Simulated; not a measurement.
# Simulated XPS, UPS and emission spectra of ZrO2, part 3 of 3

What would valence photoemission of ZrO2 look like, and what sets its shape?

DFT, r2SCAN, plane-wave PAW, default files, scalar-relativistic (the session's first sound run).

So far. Step 2 (Self-consistent run, DOS and bands): At this level the gap is 4.40 eV on the path. Step 4 (With LDA): At this level the gap is 3.78 eV on the path.

### 5. With PBEsol

This step: DFT, PBEsol, plane-wave PAW, default files, scalar-relativistic.

The run is repeated with PBEsol on the same cell, to see how much the levels hang on the functional.

File input.yaml:

```yaml
crystal:
  lattice:
    - [5.26, 0.0, 0.0]
    - [0.0, 5.068, 0.0]
    - [0.0, 0.0, 5.077]
  atoms:
    - { symbol: Zr, position: [0.53, 0.733, 0.25] }
    - { symbol: Zr, position: [0.47, 0.267, 0.75] }
    - { symbol: Zr, position: [0.03, 0.267, 0.25] }
    - { symbol: Zr, position: [0.97, 0.733, 0.75] }
    - { symbol: O, position: [0.729, 0.463, 0.5] }
    - { symbol: O, position: [0.271, 0.537, 0.0] }
    - { symbol: O, position: [0.229, 0.537, 0.5] }
    - { symbol: O, position: [0.771, 0.463, 0.0] }
    - { symbol: O, position: [0.861, 0.932, 0.394] }
    - { symbol: O, position: [0.139, 0.068, 0.894] }
    - { symbol: O, position: [0.361, 0.068, 0.394] }
    - { symbol: O, position: [0.639, 0.932, 0.894] }
kpoints:
  mp_grid: { grid: [4, 6, 6] }
  band_path:
    path:
      - [0.0, 0.0, 0.0]
      - [0.5, 0.0, 0.0]
      - [0.5, 0.5, 0.0]
      - [0.0, 0.5, 0.0]
      - [0.0, 0.0, 0.0]
      - [0.0, 0.0, 0.5]
      - [0.5, 0.0, 0.5]
      - [0.5, 0.5, 0.5]
      - [0.0, 0.5, 0.5]
      - [0.0, 0.0, 0.5]
    npoints: 10
scf:
  occupations: { method: fermi_dirac, width: 0.02 }
  n_extra_bands: 28
hamiltonian:
  xc: pbesol
  pseudopotentials: { kind: paw }
output:
  forces: true
  stress: true
  dos:
    projected: true
    de: 0.05
    e_range: [-28, 12]
    nscf_kmesh: { grid: [8, 8, 8] }
  fatbands: true
```

Command:

```
dft run input.yaml --threads 4 --pin off --max-ram 12288MiB --backend cpu --events-out ev --progress --plain --runs-dir out
```

Numbers of over 12 decimals in the logs are rounded to 6 here.

Log:

```text
[...]
Crystal: 12 atoms, lattice volume = 135.341 Å³
Basis set: ecut = 420 eV, 2629 PW (Γ), exchange–correlation on 72×72×72 points (8 copies of the dense FFT grid, shifted against one another)
Bands: 76, of which v1, the nominal top of the filled ones, is band 48 counted from 1 (47 counted from 0)
Symmetry: 4 space group operations
[...]
k-points: 48 of 144 (time reversal used)
[...]
SCF iter   1: F=—  HF=-21022.948155 eV  |F-HF|=—  |Δ(HF+E_count)|=         —  Δρ=1.82e-2  dr2=3.67e-1  ethr=1.77e-3  ⟨swp⟩=6.0  Hψ=14517  notcnv=0  defer=442
[...]
SCF iter   6: F=-21022.859483 eV  HF=-21022.859483 eV  |F-HF|=5.44e-9  |Δ(HF+E_count)|=   1.14e-7  Δρ=6.98e-6  dr2=6.28e-8  ethr=1.04e-10  ⟨swp⟩=10.0  Hψ=18795  notcnv=0
SCF 1 converged in 6 iterations: F = -21022.859483 eV  dr2 = 6.28e-8
[...]
SCF converged after 6 iterations
Free energy (F): -21022.859483 eV
[...]
Internal energy: -21022.859483 eV  (E = F + TS)
E sigma→0 (E₀):  -21022.859483 eV
Fermi energy:    13.043221 eV
[...]
--- Forces (eV/Å), atoms counted from 1 ---
  atom   1  Zr     0.05126113     0.15158675     0.14268628
  atom   2  Zr    -0.05126113    -0.15158675     0.14268628
  atom   3  Zr     0.05126113    -0.15158675     0.14268628
  atom   4  Zr    -0.05126113     0.15158675     0.14268628
  atom   5  O      0.06315679     0.05269265    -0.12976865
  atom   6  O     -0.06315679    -0.05269265    -0.12976865
  atom   7  O      0.06315679    -0.05269265    -0.12976865
  atom   8  O     -0.06315679     0.05269265    -0.12976865
  atom   9  O      0.16808677     0.10941960    -0.01290349
  atom  10  O     -0.16808677    -0.10941960    -0.01290349
  atom  11  O      0.16808677    -0.10941960    -0.01290349
  atom  12  O     -0.16808677     0.10941960    -0.01290349
  max |Σ_I F_I| component: 5.65e-5 eV/Å
--- Stress (GPa, compression-positive) ---
       -0.479422       0.000000       0.000000
        0.000000      -1.716727       0.000000
        0.000000       0.000000      -0.597650
  P = ⅓ Tr σ = -0.9313 GPa (-9.313 kbar)
--- Band table (eV; the first three rows and the last of 48) ---
  k-point 0: bands = [... 44 lower, 10.3546, 10.8500, 11.0107, 11.1499, 15.4917, 15.5168, 15.7344, 16.0503, ... 24 higher]
  k-point 1: bands = [... 44 lower, 10.2344, 10.8104, 10.9687, 11.0792, 15.3684, 15.4888, 15.7158, 15.9707, ... 24 higher]
  k-point 2: bands = [... 44 lower, 10.5313, 10.8032, 10.8939, 10.9537, 15.1568, 15.4187, 15.5273, 15.7986, ... 24 higher]
  k-point 47: bands = [... 44 lower, 10.2988, 10.2988, 10.2988, 10.2988, 15.1633, 15.1633, 15.1633, 15.1633, ... 24 higher]
```

The job ended after 40 s (4 threads of Intel Xeon Platinum 8488C (Sapphire Rapids), shared host; peak memory 1 GiB).

Numbers from this step:

```yaml
free_energy: -21022.8595 eV
fermi_energy: 13.04 eV
pressure: -0.9313 GPa
gap_on_the_k_mesh: 3.817 eV
gap_on_the_path: 3.820 eV
least_direct_gap_on_the_path: 3.940 eV
```

The electronic bands at the labelled points (eV, zero at the valence-band maximum; v1 is the highest filled band, c1 the lowest empty one):

| point | v4 | v3 | v2 | v1 | c1 | c2 | c3 | c4 |
| --- | --- | --- | --- | --- | --- | --- | --- | --- |
| Γ | -0.80 | -0.30 | -0.14 | 0.00 | 4.34 | 4.37 | 4.58 | 4.90 |
| X | -0.69 | -0.69 | -0.45 | -0.45 | 4.50 | 4.50 | 4.89 | 4.89 |
| S | -0.76 | -0.76 | -0.50 | -0.50 | 4.16 | 4.16 | 4.41 | 4.41 |
| Y | -0.76 | -0.42 | -0.19 | -0.13 | 3.82 | 4.26 | 4.38 | 4.87 |
| Γ | -0.80 | -0.30 | -0.14 | 0.00 | 4.34 | 4.37 | 4.58 | 4.90 |
| Z | -0.39 | -0.39 | -0.27 | -0.27 | 3.99 | 3.99 | 4.48 | 4.48 |
| U | -0.73 | -0.73 | -0.73 | -0.73 | 4.46 | 4.46 | 4.46 | 4.46 |
| R | -0.85 | -0.85 | -0.85 | -0.85 | 4.01 | 4.01 | 4.01 | 4.01 |
| T | -0.96 | -0.96 | -0.39 | -0.39 | 3.91 | 3.91 | 4.21 | 4.21 |
| Z | -0.39 | -0.39 | -0.27 | -0.27 | 3.99 | 3.99 | 4.48 | 4.48 |

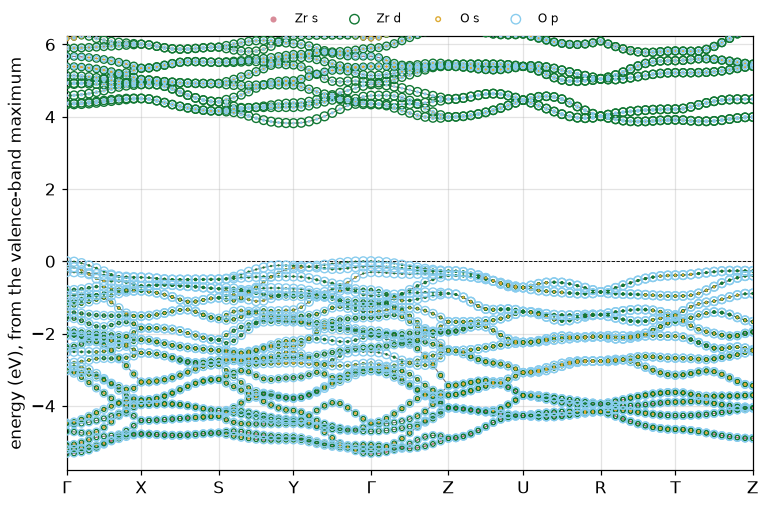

Electronic bands along the path; dots are coloured as in the legend, and their area grows with the weight.

The DOS has structure finer than the step of the table below, so its rows give means over 2.5 eV, whole bins alone (the curve runs from -26.1 to 13.0 eV). Peaks (eV: height): total -25.99: 35.5, -25.49: 64.4, -16.39: 18.9, -15.69: 22.9; O 2p -2.29: 11.2, -1.89: 10.8, -1.39: 11.9, -0.79: 13.1; Zr 4d 4.51: 9.28, 5.01: 7.40, 5.51: 10.6, 7.41: 6.97; Zr 5s -16.99: 0.785, -15.89: 0.663, 10.71: 1.16, 11.31: 0.973; Zr 5p -16.39: 0.602, -15.69: 1.35, -4.29: 0.164.

The DOS by E, zero at the valence-band maximum; means over each step; values in states/eV/cell:

| E (eV) | total | O 2p | Zr 4d | Zr 5s | Zr 5p | O 2s | Zr 4p |
| --- | --- | --- | --- | --- | --- | --- | --- |
| -20.0 | 0 | 0 | 0 | 0 | 0 | 0 | 0 |
| -17.5 | 3.10 | 0.00987 | 0.350 | 0.255 | 0.115 | 2.37 | 0 |
| -15.0 | 3.30 | 0.00741 | 0.279 | 0.0896 | 0.197 | 2.72 | 0 |
| -12.5 | 0 | 0 | 0 | 0 | 0 | 0 | 0 |
| -10.0 | 0 | 0 | 0 | 0 | 0 | 0 | 0 |
| -7.5 | 0 | 0 | 0 | 0 | 0 | 0 | 0 |
| -5.0 | 4.97 | 3.43 | 1.31 | 0.128 | 0.0530 | 0.0286 | 0 |
| -2.5 | 9.75 | 7.96 | 1.33 | 0.165 | 0.115 | 0.0956 | 0 |
| 0.0 | 4.48 | 4.11 | 0.240 | 0.0170 | 0.0359 | 0.0211 | 0 |
| 2.5 | 0.00688 | 5.5e-4 | 0.00606 | 7.9e-5 | 5.6e-6 | 6.4e-5 | 0 |
| 5.0 | 7.85 | 0.949 | 6.44 | 0.0671 | 0.00850 | 0.205 | 0 |
| 7.5 | 6.34 | 1.18 | 4.17 | 0.255 | 0.0110 | 0.449 | 0 |
| 10.0 | 3.48 | 0.763 | 1.46 | 0.654 | 0.00472 | 0.129 | 0 |

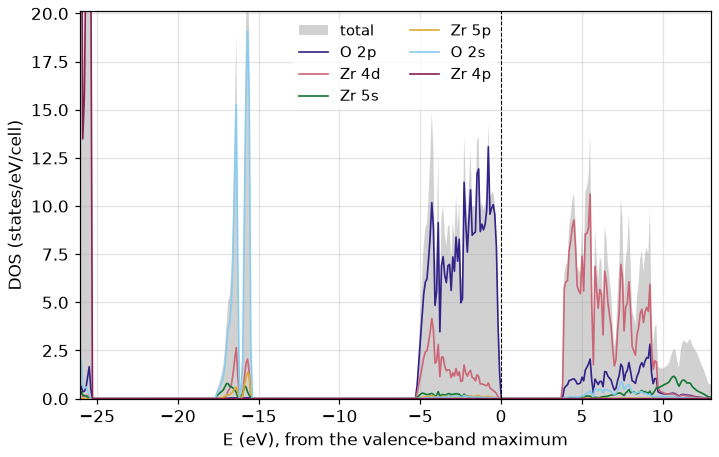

DOS, plotted against E. The peaks of deep states run off the scale.

Simulated valence spectra by photon energy, shown to 13 eV, since a deeper line would dwarf them at some energies; the 100 % can be that line's tail at the edge; this run's widths, added to any smearing of the DOS itself: Gaussian 0.35 eV, Lorentzian 0.2 eV plus 0.03 an eV of depth. The intensity by binding energy, zero at the valence-band maximum; values in % of the maximum within 13 eV:

| binding energy (eV) | 21.2 eV | 100 eV | 1253.6 eV | 1486.7 eV | 5414.7 eV |
| --- | --- | --- | --- | --- | --- |
| 0 | 22.4 | 24.2 | 11.0 | 10.6 | 10.7 |
| 2 | 96.4 | 91.7 | 67.0 | 66.0 | 67.7 |
| 4 | 91.2 | 68.4 | 88.8 | 88.9 | 91.7 |
| 6 | 4.25 | 3.40 | 6.02 | 6.32 | 10.4 |
| 8 | 0.953 | 1.03 | 3.64 | 4.03 | 9.20 |
| 10 | 0.443 | 0.819 | 4.62 | 5.19 | 12.5 |
| 12 | - | 1.21 | 8.05 | 8.99 | 21.2 |

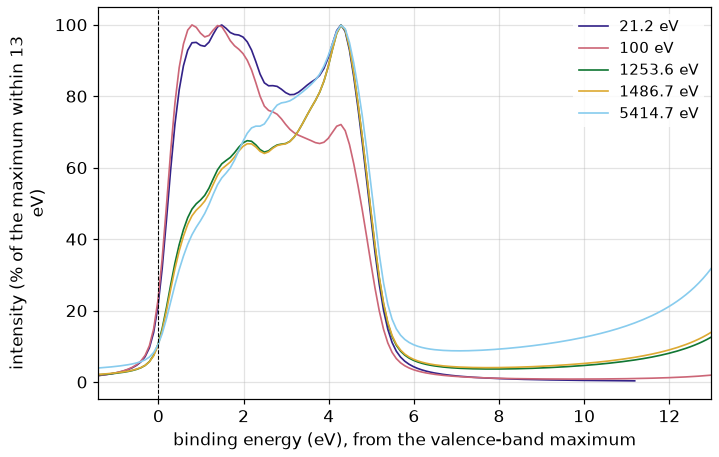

Intensity against binding energy.

Maxima picked by a test of local sharpness, so broad peaks and shoulders can be missing; peaks within 0.45 eV of a curve's cut are left out. Valence peaks, by row:

| photon energy (eV) | binding energy (eV) | height (% of the maximum within 13 eV) | main shell | its share (%) |
| --- | --- | --- | --- | --- |
| 21.2 | 4.313 | 99.96 | O 2p | 60.5 |
| 21.2 | 1.463 | 100 | O 2p | 84.52 |
| 21.2 | 0.8627 | 95.2 | O 2p | 88.96 |
| 100 | 15.76 | 70.91 | O 2s | 99.08 |
| 100 | 4.263 | 72.19 | O 2p | 98 |
| 100 | 1.413 | 99.91 | O 2p | 98.79 |
| 100 | 0.8127 | 100 | O 2p | 99.12 |
| 1254 | 15.81 | 402.8 | O 2s | 92.57 |
| 1254 | 4.313 | 100 | Zr 4d | 74.74 |
| 1254 | 2.113 | 67.6 | Zr 4d | 54.09 |
| 1487 | 15.81 | 437.7 | O 2s | 92.65 |
| 1487 | 4.313 | 100 | Zr 4d | 75.38 |
| 1487 | 2.113 | 66.77 | Zr 4d | 55.23 |
| 5415 | 15.81 | 896.5 | O 2s | 92.85 |
| 5415 | 4.313 | 100 | Zr 4d | 58.3 |

Spectra as before, but with a recipe of its own (widths, and in some runs the light), which changes peak heights and what is resolved: Gaussian 0.35 eV, Lorentzian 0.2 eV plus 0.03 times the binding energy, linear light, analyser at 10°, Fermi edge at 300 K; some photon energies differ too.

Side by side:

| quantity | this run | base run | difference |
| --- | --- | --- | --- |
| gap on the path (eV) | 3.8202 | 4.3993 | -0.579 |
| least direct gap on the path (eV) | 3.9401 | 4.5167 | -0.577 |
| gap on the k-mesh (eV) | 3.8170 | 4.3953 | -0.578 |

The two runs differ clearly in the gap on the path: 3.82 eV against 4.40 eV.

At this level the gap is 3.82 eV on the path.

### 6. Other settings: scf.convergence.dr2_threshold = 1e-06

This step: DFT, r2SCAN, plane-wave PAW, default files, scalar-relativistic; changed: scf.convergence.dr2_threshold = 1e-06.

Some settings are changed to see whether the read-outs move.

Changes to input.yaml since step 5:

```diff
@@ -20,15 +20,2 @@
   mp_grid: { grid: [4, 6, 6] }
-  band_path:
-    path:
-      - [0.0, 0.0, 0.0]
-      - [0.5, 0.0, 0.0]
-      - [0.5, 0.5, 0.0]
-      - [0.0, 0.5, 0.0]
-      - [0.0, 0.0, 0.0]
-      - [0.0, 0.0, 0.5]
-      - [0.5, 0.0, 0.5]
-      - [0.5, 0.5, 0.5]
-      - [0.0, 0.5, 0.5]
-      - [0.0, 0.0, 0.5]
-    npoints: 10
 scf:
@@ -36,4 +23,5 @@
   n_extra_bands: 28
+  convergence: { dr2_threshold: 1.0e-06 }
 hamiltonian:
-  xc: pbesol
+  xc: r2scan
   pseudopotentials: { kind: paw }
@@ -47,2 +35 @@
     nscf_kmesh: { grid: [8, 8, 8] }
-  fatbands: true
```

Log:

```text
Warning: scf.convergence.dr2_threshold = 1e-6 eV is looser than this run's default, which is 1e-7 eV or tighter. The error in the forces grows as the threshold's square root, so leave the key out unless less accurate forces are enough
Warning: output.stress: scf.convergence.dr2_threshold = 1e-6 eV is looser than the 1.2e-9 eV advised for a printed stress (1e-10 eV for each atom of the cell: 12). What an SCF threshold leaves in a stress goes as its square root, and in the free energy as the threshold itself, and one threshold admits the most on a small cell: [figures from the program's tests cut] Set scf.convergence.dr2_threshold to 1.2e-9 eV or tighter. The threshold is an SCF's pass mark: one that does not reach it within its budget of iterations ends unconverged, or closes short of it on a stop that the run arms, and scf.convergence.dr2_threshold's page says what that costs each kind of run
[...]
Crystal: 12 atoms, lattice volume = 135.341 Å³
Basis set: ecut = 500 eV, 3447 PW (Γ), exchange–correlation on 160×160×160 points (64 copies of the dense FFT grid, shifted against one another)
Bands: 76, of which v1, the nominal top of the filled ones, is band 48 counted from 1 (47 counted from 0)
Symmetry: 4 space group operations
[...]
k-points: 48 of 144 (time reversal used)
[...]
SCF iter   1: F=—  HF=-21352.462506 eV  |F-HF|=—  |Δ(HF+E_count)|=         —  Δρ=1.52e-2  dr2=3.82e-1  dr2_τ=7.61e-1  ethr=1.77e-3  ⟨swp⟩=6.0  Hψ=14923  notcnv=0  defer=396
[...]
SCF iter   7: F=-21352.684791 eV  HF=-21352.684791 eV  |F-HF|=1.38e-7  |Δ(HF+E_count)|=   1.59e-6  Δρ=1.36e-5  dr2=2.45e-7  dr2_τ=2.10e-8  ethr=1.04e-9  ⟨swp⟩=10.1  Hψ=19142  notcnv=0
SCF 1 converged in 7 iterations: F = -21352.684791 eV  dr2 = 2.45e-7
[...]
SCF converged after 7 iterations
Free energy (F): -21352.684791 eV
[...]
Internal energy: -21352.684791 eV  (E = F + TS)
E sigma→0 (E₀):  -21352.684791 eV
Fermi energy:    13.141176 eV
[...]
--- Forces (eV/Å), atoms counted from 1 ---
  atom   1  Zr    -0.00133874     0.19414735     0.11906155
  atom   2  Zr     0.00133874    -0.19414735     0.11906155
  atom   3  Zr    -0.00133874    -0.19414735     0.11906155
  atom   4  Zr     0.00133874     0.19414735     0.11906155
  atom   5  O      0.07004454     0.02435873    -0.09040400
  atom   6  O     -0.07004454    -0.02435873    -0.09040400
  atom   7  O      0.07004454    -0.02435873    -0.09040400
  atom   8  O     -0.07004454     0.02435873    -0.09040400
  atom   9  O      0.18795544     0.12902998    -0.02868899
  atom  10  O     -0.18795544    -0.12902998    -0.02868899
  atom  11  O      0.18795544    -0.12902998    -0.02868899
  atom  12  O     -0.18795544     0.12902998    -0.02868899
  max |Σ_I F_I| component: 1.26e-4 eV/Å
--- Stress (GPa, compression-positive) ---
        3.002616       0.000000       0.000000
        0.000000       1.699885       0.000000
        0.000000       0.000000       2.894041
  P = ⅓ Tr σ = 2.5322 GPa (25.322 kbar)
--- Band table (eV; the first three rows and the last of 48) ---
  k-point 0: bands = [... 44 lower, 10.1659, 10.6480, 10.8191, 10.9598, 15.8812, 15.9086, 16.1033, 16.4320, ... 24 higher]
  k-point 1: bands = [... 44 lower, 10.0574, 10.6091, 10.7786, 10.8913, 15.7477, 15.8780, 16.0872, 16.3540, ... 24 higher]
  k-point 2: bands = [... 44 lower, 10.3439, 10.6029, 10.7073, 10.7678, 15.5303, 15.7977, 15.9145, 16.1836, ... 24 higher]
  k-point 47: bands = [... 44 lower, 10.1123, 10.1123, 10.1123, 10.1123, 15.5513, 15.5513, 15.5513, 15.5513, ... 24 higher]
```

The job ended after 43 s (4 threads; peak memory 1.4 GiB; 2.8 min of CPU time).

A gap read on the k-mesh alone can miss the band edges.

This step gave:

* free energy: -21352.6848 eV
* Fermi energy: 13.14 eV
* pressure: 2.532 GPa
* gap on the k-mesh: 4.395 eV
* share of occupied states in no projected shell: 0.006 of the occupied states in the window

Maxima picked by a test of local sharpness, so broad peaks and shoulders can be missing; peaks within 0.45 eV of a curve's cut are left out. Valence peaks, by row:

| photon energy (eV) | binding energy (eV) | height (% of the maximum within 13 eV) | main shell | its share (%) |
| --- | --- | --- | --- | --- |
| 21.2 | 4.275 | 100 | O 2p | 60.86 |
| 21.2 | 3.925 | 72.59 | O 2p | 65.42 |
| 21.2 | 3.625 | 70.59 | O 2p | 67.87 |
| 21.2 | 3.275 | 65.26 | O 2p | 73.61 |
| 21.2 | 2.725 | 68.89 | O 2p | 77.87 |
| 21.2 | 2.225 | 80.1 | O 2p | 80.42 |
| 21.2 | 1.925 | 82.56 | O 2p | 81.89 |
| 21.2 | 1.425 | 86.22 | O 2p | 86.14 |
| 21.2 | 0.7749 | 81.56 | O 2p | 90.76 |
| 40.8 | 17.52 | 39.35 | O 2s | 79.79 |
| 40.8 | 16.77 | 48.52 | O 2s | 86.23 |
| 40.8 | 4.275 | 92.58 | O 2p | 84.5 |
| 40.8 | 3.925 | 70.37 | O 2p | 86.75 |
| 40.8 | 3.575 | 70.29 | O 2p | 88.27 |
| 40.8 | 3.275 | 68.27 | O 2p | 90.44 |
| 40.8 | 2.725 | 74.81 | O 2p | 92.17 |
| 40.8 | 2.225 | 88.81 | O 2p | 93.23 |
| 40.8 | 1.925 | 92.56 | O 2p | 93.88 |
| 40.8 | 1.425 | 100 | O 2p | 95.45 |
| 40.8 | 0.7749 | 98.03 | O 2p | 97.07 |
| 1487 | 17.52 | 625.4 | O 2s | 92.28 |
| 1487 | 16.77 | 812.9 | O 2s | 94.61 |
| 1487 | 4.275 | 100 | Zr 4d | 77.58 |
| 1487 | 3.925 | 69.25 | Zr 4d | 71.81 |
| 1487 | 3.625 | 64.07 | Zr 4d | 70.1 |
| 1487 | 2.775 | 53.32 | Zr 4d | 57.04 |
| 1487 | 2.275 | 56.59 | Zr 4d | 55.22 |
| 1487 | 1.975 | 54.11 | Zr 4d | 55.41 |
| 1487 | 1.475 | 49.12 | Zr 4d | 49 |
| 1487 | 0.8249 | 38.46 | O 2p | 50.23 |
| 9252 | 17.52 | 1678 | O 2s | 94.41 |
| 9252 | 16.77 | 2215 | O 2s | 95.32 |
| 9252 | 4.275 | 100 | Zr 4d | 45.89 |
| 9252 | 3.925 | 83.62 | Zr 5s | 45.1 |
| 9252 | 3.575 | 76.44 | Zr 5s | 44.45 |
| 9252 | 3.225 | 78.68 | Zr 5s | 50.19 |
| 9252 | 2.775 | 78.81 | Zr 5s | 49.27 |
| 9252 | 2.275 | 71.78 | Zr 5s | 40.51 |
| 9252 | 1.475 | 48 | Zr 4d | 29.66 |

Spectra as before, but with a recipe of its own (widths, and in some runs the light), which changes peak heights and what is resolved: Gaussian 0.15 eV, Lorentzian 0.1 eV plus 0 times the binding energy, linear light, analyser at 10°, Fermi edge at 300 K; some photon energies differ too.

The two runs compared:

| quantity | this run | base run | difference |
| --- | --- | --- | --- |
| gap on the k-mesh (eV) | 4.3951 | 4.3953 | -1.7e-4 |

The gap on the k-mesh moves by 0.00 eV at most against the base run, and the converged energy is the same to the last digits.

### 7. Results

| Property | Result |
| --- | --- |
| least gap on the mesh and the path | 4.40 eV |
| strongest listed peak within 13 eV of the zero, at 1486.7 eV | 4.3 eV binding, mostly Zr 4d |
| strongest listed peak within 13 eV of the zero, at 21.2 eV | 4.3 eV binding, mostly O 2p |
| Zr 4d centre of the filled part | -5.80 eV (2.1 states an atom) |
| r²SCAN (64 s on 4 threads) | gap 4.40 eV, highest Al Kα peak within 13 eV at 4.3 eV (Zr 4d) |
| spin–orbit (8.1 min on 4 threads) | gap 4.39 eV, highest Al Kα peak within 13 eV at 4.3 eV (Zr 4d) |
| LDA (40 s on 4 threads) | gap 3.78 eV, highest Al Kα peak within 13 eV at 4.3 eV (Zr 4d) |
| PBEsol (40 s on 4 threads) | gap 3.82 eV, highest Al Kα peak within 13 eV at 4.3 eV (Zr 4d) |
| other settings (43 s on 4 threads) | gap 4.40 eV, highest Al Kα peak within 13 eV at 4.3 eV (Zr 4d) |

**Reading.** ZrO2 is an insulator or semiconductor at the base level (gap 4.40 eV), and its valence spectrum changes with photon energy as the shells' cross sections do. At 21.2 eV the valence spectrum has its highest listed peaks within 10.8 eV at 0.8 eV (O 2p), 1.5 eV (O 2p), 1.9 eV (O 2p), 2.7 eV (O 2p) and 4.3 eV (O 2p). At 1486.7 eV the valence spectrum has its highest listed peaks within 13 eV at 2.1 eV (Zr 4d), 2.8 eV (Zr 4d) and 4.3 eV (Zr 4d), and the deeper O 2s line at 16.9 eV is higher still. The shell named is the one with most of the intensity, cross sections included, not always the one with most states there. In the main run, from 1486.7 eV towards hard X-rays the O 2s share grows by 14 points, as its cross section falls more slowly with photon energy than those of the shells it gains on. With spin-orbit coupling on, the gap on the path stays within 0.02 eV. With LDA, the gap on the path moves from 4.40 to 3.78 eV. With PBEsol, the gap on the path moves from 4.40 to 3.82 eV. At 21.2 eV the area is led by O 2p (74 %), at 5950 eV by O 2s (75 %), a shell that the model's window at 21.2 eV leaves out. These are Kohn–Sham levels; self-energy shifts and satellites are missing. Each run has its own recipe for the spectra (widths, photon energies, in some runs the light), so peak heights and places can differ between runs for that reason too. Semilocal Kohn–Sham gaps are too small as a rule.

[Logs are printed without paths, hosts, clocks, repeated set-up lines and the standing remarks that a program may print on its own settings, such as how far it seeks lower states.]

[Hosts, paths, dates, database ids (printed as entryN), source tags and the programs' standing remarks are cut or masked in the printed files.]

[Maps of the electrostatic potential energy from the program leave out the sawtooth potential of an applied field or a dipole correction, so their vacuum need not be flat; work functions include it.]

[Peak lists hold at most the 14 tallest peaks of each spectrum; further lines can be left out.]
